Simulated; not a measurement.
# C3HF5: trial inputs and their diagnosis

3 inputs were typed for C3HF5. Each is run as it stands; the log then has to tell whether the result can be used.

Computed with an electronic-structure code, Gaussian basis. Level: the settings change from run to run.

## (1) The relaxed structure

An earlier PBE0-D4 in a triple-zeta def2 set relaxation fixed the geometry.

SMILES `FC1C(F)(F)C1(F)F`, 9 atoms, charge 0, spin multiplicity 1.

Atoms are counted from 1 here; the program's logs count them from 0.

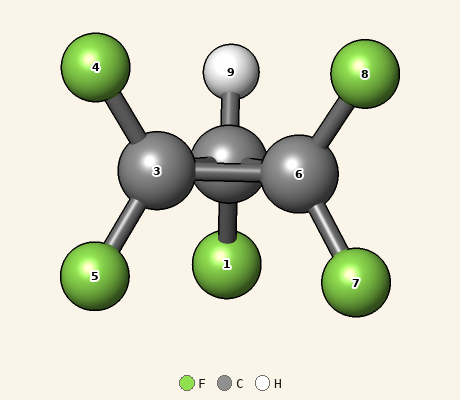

The geometry (fluorine green, carbon grey, hydrogen white); atoms are numbered from 1 in the order of the file.

## (2) Try 1

Input file in.yaml:

```yaml
crystal:
  periodic: [false, false, false]
  atoms:
    - {symbol: F, position_ang: [-0.030693, -0.581430, 1.887403]}
    - {symbol: C, position_ang: [-0.513223, -0.204899, 0.693557]}
    - {symbol: C, position_ang: [0.249432, 0.810714, -0.129711]}
    - {symbol: F, position_ang: [-0.440357, 1.732997, -0.796361]}
    - {symbol: F, position_ang: [1.388454, 1.293457, 0.346166]}
    - {symbol: C, position_ang: [0.214597, -0.620097, -0.566911]}
    - {symbol: F, position_ang: [1.324415, -1.336477, -0.457508]}
    - {symbol: F, position_ang: [-0.506497, -0.980784, -1.625576]}
    - {symbol: Xx, position_ang: [-1.597626, -0.159681, 0.631942]}
basis:
  gaussian: {orbitals: cc-pVTZ, fitting: {mean_field: def2-universal-jkfit}}
hamiltonian: {xc: {name: wPBEh}}
accuracy: high
output: {forces: true}
```

Started as:

```bash
dft run in.yaml --threads 4 --pin off --events-out ev --progress --plain --max-ram 11315MiB
```

The log of the run:

```text
Error: YAML parse error: error: line 12 column 16: `Xx` is not an element symbol (H … Og, case-exact)
  --> <input>:12:16
   |
10 |     - {symbol: F, position_ang: [1.324415, -1.336477, -0.457508]}
11 |     - {symbol: F, position_ang: [-0.506497, -0.980784, -1.625576]}
12 |     - {symbol: Xx, position_ang: [-1.597626, -0.159681, 0.631942]}
   |                ^ `Xx` is not an element symbol (H … Og, case-exact)
13 | basis:
14 |   gaussian: {orbitals: cc-pVTZ, fitting: {mean_field: def2-universal-jkfit}}
   |
```

Run time: 0.05 s. Hardware: 4 threads of Arm Neoverse V1, shared host.

**Diagnosis.** Refused before any calculation. An element symbol is wrong. To mend it, correct the symbol.

## (3) Try 2

Input file in.yaml:

```yaml
crystal:
  periodic: [false, false, false]
  atoms:
    - {symbol: F, position_ang: [-0.030693, -0.581430, 1.887403]}
    - {symbol: C, position_ang: [-0.513223, -0.204899, 0.693557]}
    - {symbol: C, position_ang: [0.249432, 0.810714, -0.129711]}
    - {symbol: F, position_ang: [-0.440357, 1.732997, -0.796361]}
    - {symbol: F, position_ang: [1.388454, 1.293457, 0.346166]}
    - {symbol: C, position_ang: [0.214597, -0.620097, -0.566911]}
    - {symbol: F, position_ang: [1.324415, -1.336477, -0.457508]}
    - {symbol: F, position_ang: [-0.506497, -0.980784, -1.625576]}
    - {symbol: H, position_ang: [-1.597626, -0.159681, 0.631942]}
basis:
  gaussian: {orbitals: ANO-RCC-VTZP}
hamiltonian: {xc: {name: B3LYP-D3}}
scf: {lower_state_search: full}
output: {forces: true}
```

Launched as before.

The log of the run:

```text
Error: YAML parse error: error: line 15 column 19: hamiltonian.xc: no functional is named "B3LYP-D3"; the names, which are not case-sensitive, are SVWN5, SPW92, PBE, PBE0, PBEsol, revPBE, revPBE0, RPBE, rPW86-PBE, HSE06, wPBEh, LC-wPBE, HISS, HF, BLYP, B3LYP, B3LYP5, BHLYP, CAM-B3LYP, r2SCAN, r2SCANh, r2SCAN0, r2SCAN50, B97, wB97, wB97X, wB97X-V, B97M-V, wB97M-V, B2PLYP, B2GP-PLYP, PBE0-DH, PBE-QIDH
  --> <input>:15:19
   |
13 | basis:
14 |   gaussian: {orbitals: ANO-RCC-VTZP}
15 | hamiltonian: {xc: {name: B3LYP-D3}}
   |                   ^ hamiltonian.xc: no functional is named "B3LYP-D3"; the names, which are not case-sensitive, are SVWN5, SPW92, PBE, PBE0, PBEsol, revPBE, revPBE0, RPBE, rPW86-PBE, HSE06, wPBEh, LC-wPBE, HISS, HF, BLYP, B3LYP, B3LYP5, BHLYP, CAM-B3LYP, r2SCAN, r2SCANh, r2SCAN0, r2SCAN50, B97, wB97, wB97X, wB97X-V, B97M-V, wB97M-V, B2PLYP, B2GP-PLYP, PBE0-DH, PBE-QIDH
16 | scf: {lower_state_search: full}
17 | output: {forces: true}
   |
```

Run time: 0.05 s. Hardware: 4 threads of Arm Neoverse V1, shared host.

**Diagnosis.** The program refused the input. The method's name isn't one that the program takes here. To mend it, name a functional that the program knows.

## (4) Try 3

Input file in.yaml:

```yaml
crystal:
  periodic: [false, false, false]
  atoms:
    - {symbol: F, position_ang: [0.027803, -0.680089, 1.840615]}
    - {symbol: C, position_ang: [-0.544800, -0.073851, 0.827279]}
    - {symbol: C, position_ang: [0.357940, 0.832692, -0.073811]}
    - {symbol: F, position_ang: [-0.383111, 1.854058, -0.607521]}
    - {symbol: F, position_ang: [1.479570, 1.217582, 0.388523]}
    - {symbol: C, position_ang: [0.325956, -0.657181, -0.635317]}
    - {symbol: F, position_ang: [1.168565, -1.422301, -0.559206]}
    - {symbol: F, position_ang: [-0.568423, -1.088664, -1.664516]}
    - {symbol: H, position_ang: [-1.654611, -0.089092, 0.565502]}
basis:
  gaussian: {orbitals: cc-pVTZ-DK}
hamiltonian: {xc: {name: HF}}
correlation: {active_space: {window: {electrons: 6, orbitals: 2}}}
output: {forces: true}
```

The command is unchanged.

The log of the run:

```text
Functional definition: HF
  name "HF"
  cite "Fock, Z. Phys. 61, 126 (1930) doi:10.1007/BF01340294"
  parent pbe
  exchange = exact_x
  correlation = 0
1591 factors; integrals over basis functions are off by at most 8.3e-4 eV
mean field evaluation 1: about -16645.7670 eV, gradient 4.8e1 eV
mean field evaluation 2: about -16646.0848 eV, gradient 4.8e1 eV
mean field evaluation 4: about -16650.5099 eV, gradient 4.9e0 eV
mean field evaluation 8: about -16650.6030 eV, gradient 4.1e-1 eV
mean field -16650.60388937 eV, -611.8984067497 hartree, gradient 8.5e-6 eV, S^2 0.000000; 0 other end points of the search recorded, 0 dependent functions left out
reference -16650.60388937 eV, -611.8984067497 hartree; 32, 32 occupied and 222, 222 virtual orbitals, 1591 factors
Error: 6 electrons in 2 orbitals form no window around the highest filled level of the reference
```

It took 2.8 s on 4 threads of Arm Neoverse V1, shared host; peak memory 0.68 GiB.

**Diagnosis.** It ended in an error. The active space doesn't fit the electrons. Its coordinates are also moved off the relaxed structure (shortest distance 1.14 Å, against 1.09 Å), and have to be restored too. Fix: choose a window whose electrons and orbitals fit the reference.

## (5) How the tries ended

```tsv
try	level	ended	cause	time
1	wPBEh/cc-pVTZ	refused	an element symbol is wrong	0.05 s
2	B3LYP-D3/ANO-RCC-VTZP	refused	the method's name isn't one that the program takes here	0.05 s
3	HF/cc-pVTZ-DK	stopped by an error	the active space doesn't fit the electrons	2.8 s
```

**Reading.** 2 refused, 1 stopped by an error. A refusal costs next to no computing time.
